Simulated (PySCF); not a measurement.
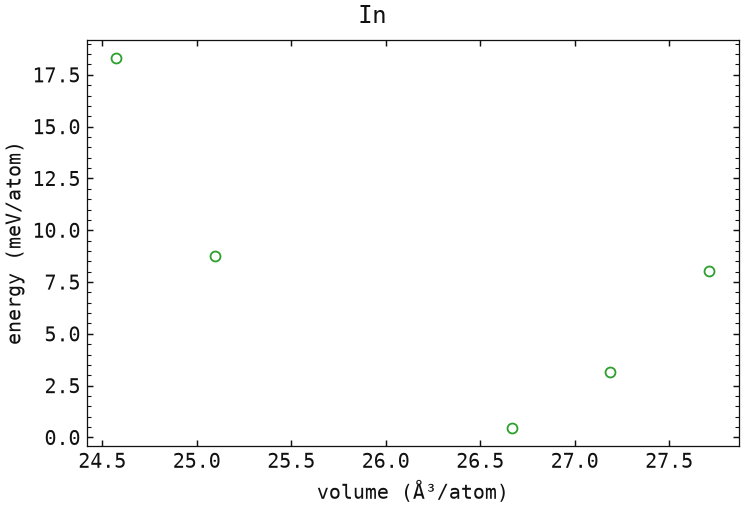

The picture above shows the energy against volume for In, space group I4/mmm (No. 139).

Cell as given: a = 3.377 Å, b = 3.377 Å, c = 3.377 Å, α = 122.45°, β = 122.45°, γ = 85.80°; 1 atom.

Method: periodic DFT in Gaussian orbitals, no spin polarisation; energies at scaled volumes of the given cell, shape and fractions fixed, counted from the fit's minimum, third-order Birch-Murnaghan fit (PySCF 2.14.0). Level: LDA.

```tsv
setting	value
k mesh	4×4×4
occupations	Fermi–Dirac
smearing width	0.05 eV
potentials	DZVP MOLOPT SR/GTH PBE
density cutoff	93 Ha
program settings	basis In DZVP-MOLOPT-SR-GTH-q13
```

The points at volume 25.62 Å³/atom and 26.14 Å³/atom are left out of the plot. What values does the calculation give there?

| volume (Å³/atom) | energy (meV/atom) |
| --- | --- |
| 25.62 | 2.86 |
| 26.14 | 0.23 |

Caveats: coarse k mesh; shape and atomic fractions are frozen while scaling, which makes layered, chain and framework solids too stiff.

Run time: the PySCF run behind this took 9.7 min (wall time) on 4 threads of AMD EPYC (Zen 3). The host was shared with other jobs, which can slow a run.
